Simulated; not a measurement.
# One crystal, many levels of theory: NaTaO3 (Pnma), part 2 of 2

What gap does each level of theory give for NaTaO3 (Pnma), and in what time?

Density functionals, hybrids and G0W0, plane waves, PAW. Known limits of the many-body steps: finite bands, screening cutoff and k mesh; no spin-orbit coupling in G0W0.

So far. Step 6 (G0W0@LDA, 2×2×2 mesh, 982 empty bands, screening to 150 …): Over all 8 irreducible mesh points the G0W0 gap is 3.987 eV, direct, at k = Γ. The LDA gap of this run on the mesh is 2.554 eV. The two states that bound the G0W0 gap lie that far apart at the start, so the correction of the gap is 3.987 − 2.554 = +1.433 eV. Step 7 (G0W0@HSE06, 2×2×2 mesh, 456 empty bands, screening to …): Over all 8 irreducible mesh points the G0W0 gap is 4.442 eV, direct, at k = Γ.

In doubt: masses and optical values from hybrid runs of this build are listed as unsure (steps 7, 8), which bears on the screening that GW takes from such a start.

### 8. G0W0@PBE0, 2×2×2 mesh, 456 empty bands, screening to 90 eV

This step: G0W0 on PBE0, plane waves, PAW.

input.yaml

```yaml
crystal:
  lattice:
    - [5.5212, 0.0, 0.0]
    - [0.0, 7.789, 0.0]
    - [0.0, 0.0, 5.4768]
  atoms:
    - { symbol: Na, position: [0.518, 0.25, 0.0023] }
    - { symbol: Na, position: [0.482, 0.75, 0.9977] }
    - { symbol: Na, position: [0.982, 0.75, 0.5023] }
    - { symbol: Na, position: [0.018, 0.25, 0.4977] }
    - { symbol: Ta, position: [0.0, 0.0, 0.0] }
    - { symbol: Ta, position: [0.0, 0.5, 0.0] }
    - { symbol: Ta, position: [0.5, 0.0, 0.5] }
    - { symbol: Ta, position: [0.5, 0.5, 0.5] }
    - { symbol: O, position: [0.9899, 0.25, 0.9384] }
    - { symbol: O, position: [0.0101, 0.75, 0.0616] }
    - { symbol: O, position: [0.5101, 0.75, 0.4384] }
    - { symbol: O, position: [0.4899, 0.25, 0.5616] }
    - { symbol: O, position: [0.2845, 0.031, 0.2143] }
    - { symbol: O, position: [0.7155, 0.531, 0.7857] }
    - { symbol: O, position: [0.2155, 0.969, 0.7143] }
    - { symbol: O, position: [0.7845, 0.469, 0.2857] }
    - { symbol: O, position: [0.7155, 0.969, 0.7857] }
    - { symbol: O, position: [0.2845, 0.469, 0.2143] }
    - { symbol: O, position: [0.7845, 0.031, 0.2857] }
    - { symbol: O, position: [0.2155, 0.531, 0.7143] }
kpoints:
  mp_grid: { grid: [2, 2, 2] }
hamiltonian:
  xc: pbe0
scf:
  occupations: { method: fixed }
gw:
  n_empty_bands: 456
  ecut_chi: 90
  qp_bands: [v4, c4]
  qp_kpoints: band_edges
  screening: { model: contour_deformation }
```

Started as:

```sh
> dft run input.yaml --threads 24 --pin off --max-ram 82944MiB --backend cuda --events-out ev --progress --plain --runs-dir out --devices 1 --max-vram 78GiB
```

Numbers of over 12 decimals in the logs are rounded to 6 here.

Log:

```text
GPUs: using 1 of 1 available (devices: 1).
[...]
Crystal: 20 atoms, lattice volume = 235.528 Å³
Basis set: ecut = 420 eV, 4555 PW (Γ)
Bands: 100, of which v1, the nominal top of the filled ones, is band 80 counted from 1 (79 counted from 0)
Symmetry: 8 space group operations
[...]
k-points: 8
[...]
1    81     12.8014   -13.9168    -4.1267   -18.5548  0.8231    13.3149    13.3127  root
     1    82     12.8014   -13.9168    -4.1267   -18.5548  0.8231    13.3149    13.3127  root
     1    83     12.8227   -14.0530    -4.0772   -18.6537  0.8223    13.3486    13.3463  root
[...]
7    81     12.7994   -13.9884    -4.1209   -18.6255  0.8222    13.3179    13.3156  root
     7    82     12.7994   -13.9884    -4.1209   -18.6255  0.8222    13.3179    13.3156  root
     7    83     12.7994   -13.9884    -4.1209   -18.6255  0.8222    13.3179    13.3156  root
     7    84     12.7994   -13.9884    -4.1209   -18.6255  0.8222    13.3179    13.3156  root
```

The job ended after 27 s (1 × NVIDIA GB200 (shared by 2 runs) with 24 threads of Arm Neoverse V2, shared host; peak memory 2.4 GiB).

This step gave:

| Item | Value |
| --- | --- |
| bands summed | 536 |
| RPA ε∞ on this mesh (eigenvalues) | 3.745, 3.891, 3.972 |
| plane waves in the screening matrix | 477 |
| G0W0 gap over the corrected points | 4.677 eV |
| k of the valence top | 0, 0, 0 |
| k of the conduction bottom | 0, 0, 0 |
| starting gap on the mesh | 4.865 eV |
| Z at the valence top | 0.7876 |
| Z at the conduction bottom | 0.8366 |
| least direct G0W0 gap over the corrected points | 4.677 eV |

Over all 8 irreducible mesh points the G0W0 gap is 4.677 eV, direct, at k = Γ. The PBE0 gap of this run on the mesh is 4.865 eV. The two states that bound the G0W0 gap lie that far apart at the start, so the correction of the gap is 4.677 − 4.865 = −0.188 eV. G0W0@PBE0 against G0W0@HSE06 with 536 bands: 4.677 − 4.442 = +0.235 eV, with the same mesh, files and cutoffs, and both edges at the same k points. The program's warnings for this run: coarse exchange mesh.

### 9. Gap and time by level

Each gap is the least one over the points named; times are wall times on shared hosts, not benchmarks. A G0W0 time includes the run's own self-consistent start. Runs with listed points see these and the mesh alone, so an edge that moves elsewhere is missed. Rows marked * are further runs, not shown as steps, whose inputs differ from the G0W0 step on the same start in the columns given; solver thresholds can differ too.

```csv
level,mesh,"files, cutoff","bands summed, screening",points,gap (eV),valence top,conduction bottom,least direct gap (eV),time
LDA,4×4×4,"soft_2 PAW, 420 eV",-,mesh and path,2.591,Γ,Γ,2.591,2.3 s
LDA+SOC,4×4×4,"soft_2 PAW, 420 eV",-,mesh and listed points,2.473,Γ,Γ,2.473,3.1 s
HSE06,4×2×4,"soft_2 PAW, 420 eV",-,mesh and listed points,4.126,Γ,Γ,4.126,16 s
PBE0,4×2×4,"soft_2 PAW, 420 eV",-,mesh and listed points,4.881,Γ,Γ,4.881,16 s
G0W0@LDA*,2×2×2,"soft_2 PAW, 420 eV","241, 45 eV",all 8 irreducible mesh points,4.147,Γ,Γ,4.147,3 s
G0W0@LDA*,2×2×2,"soft_2 PAW, 420 eV","536, 90 eV",all 8 irreducible mesh points,3.935,Γ,Γ,3.935,5 s
G0W0@LDA,2×2×2,"soft_2 PAW, 420 eV","1062, 150 eV",all 8 irreducible mesh points,3.987,Γ,Γ,3.987,14 s
G0W0@HSE06,2×2×2,"soft_2 PAW, 420 eV","536, 90 eV",all 8 irreducible mesh points,4.442,Γ,Γ,4.442,25 s
G0W0@PBE0,2×2×2,"soft_2 PAW, 420 eV","536, 90 eV",all 8 irreducible mesh points,4.677,Γ,Γ,4.677,27 s
```

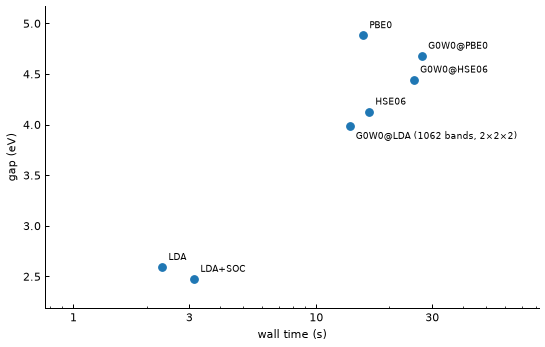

Gap against wall time for the runs shown as steps.

### 10. Results

| Property | Result |
| --- | --- |
| LDA, over mesh and path | 2.591 eV |
| LDA+SOC, over mesh and listed points | 2.473 eV |
| HSE06, over mesh and listed points | 4.126 eV |
| PBE0, over mesh and listed points | 4.881 eV |
| G0W0@LDA (1062 bands, 2×2×2), over all 8 irreducible mesh points | 3.987 eV |
| G0W0@HSE06, over all 8 irreducible mesh points | 4.442 eV |
| G0W0@PBE0, over all 8 irreducible mesh points | 4.677 eV |
| known limits | finite bands, screening cutoff and k mesh; no spin-orbit coupling in G0W0 |

The rows run from 2.473 eV (LDA+SOC) to 4.881 eV (PBE0). They differ in mesh, bands and screening cutoff of G0W0 and the points over which the gap was sought as well as in level, so only pairs that share these are like for like. LDA+SOC against LDA: 2.473 − 2.591 = −0.118 eV, with the same mesh, set of files (read in its fully relativistic form for the spin-orbit run) and cutoff, and both edges at the same k points. The spin-orbit run sees mesh and listed points alone, so its gap is an upper bound: the coupling can move an edge off these points, and the change over the zone, its sign included where it is small, is not known. PBE0 against HSE06: 4.881 − 4.126 = +0.755 eV, with the same mesh, files and cutoff, and both edges at the same k points. G0W0@HSE06 against G0W0@LDA with 536 bands: 4.442 − 3.935 = +0.507 eV, with the same mesh, files and cutoffs, and both edges at the same k points. G0W0@PBE0 against G0W0@HSE06 with 536 bands: 4.677 − 4.442 = +0.235 eV, with the same mesh, files and cutoffs, and both edges at the same k points. G0W0@LDA (1062 bands, 2×2×2) moves the gap of its own start on the mesh by 3.987 − 2.554 = +1.433 eV, between the same two levels. Both edges that LDA shows over mesh and path lie at k points where levels were corrected. Levels at other points were not corrected, so a lower G0W0 gap elsewhere in the zone is not ruled out. G0W0@HSE06 moves the gap of its own start on the mesh by 4.442 − 4.105 = +0.337 eV, between the same two levels. Both edges that HSE06 shows over mesh and listed points lie at k points where levels were corrected. Levels at other points were not corrected, so a lower G0W0 gap elsewhere in the zone is not ruled out. G0W0@PBE0 moves the gap of its own start on the mesh by 4.677 − 4.865 = −0.188 eV, between the same two levels. Both edges that PBE0 shows over mesh and listed points lie at k points where levels were corrected. Levels at other points were not corrected, so a lower G0W0 gap elsewhere in the zone is not ruled out. What spin-orbit coupling does to the G0W0 levels was not computed, so no sum with the G0W0 gap is formed. For G0W0@LDA: from 241 bands and 45 eV to 1062 bands and 150 eV the gap moves by 3.987 − 4.147 = −0.160 eV (rung by rung 4.147, 3.935, 3.987 eV); bands and screening cutoff rise together, so their parts are not told apart. The gap turns back along the series (4.147, 3.935, 3.987 eV), so no line is drawn and the limit is not known. The other G0W0 rows are shown at one basis each (536 bands), so their distance from the limit is not known here. For G0W0@PBE0: the program's warnings for this run: coarse exchange mesh. The G0W0 runs are scalar-relativistic. No pair of G0W0 runs that differ in the mesh alone is shown (2×2×2 is a supercell whose nearest images lie 11 Å apart), so the error from the mesh is not known here. G0W0@LDA runs of this series with other atomic data on the same mesh, not shown as steps, give 3.954 eV (hard PAW, 930 eV, 564 bands, screening to 90 eV; the table's row with the same empty bands and screening cutoff has 3.935 eV); where bands and cutoffs differ too, the part of the files is not isolated.

[Paths, hosts, dates, memory and timing lines, banners, echoed tables and standing remarks are left out of the program output.]

[Logs are printed without paths, hosts, clocks, repeated set-up lines and the standing remarks that a program may print on its own settings, such as how far it seeks lower states.]

[Runs of the session that timed out or met a known fault of the program may be left out.]

[Cells called generated may have been cut or substituted from an entry of the Crystallography Open Database or the Materials Project.]

[Hosts, paths, dates, database ids (printed as entryN), source tags and the programs' standing remarks are cut or masked in the printed files.]

[Where an RPA ε∞ is given, it is that of the G0W0 mesh and is not shown converged in it. Names of k-points follow the symmetry that the program found, which can be lower than the space group named. Band edges on a path are those of the sampled points; other points can move an edge, and change direct to indirect where valleys lie close.]

[Hybrid gaps are those of their k-mesh and are not shown converged in it.]
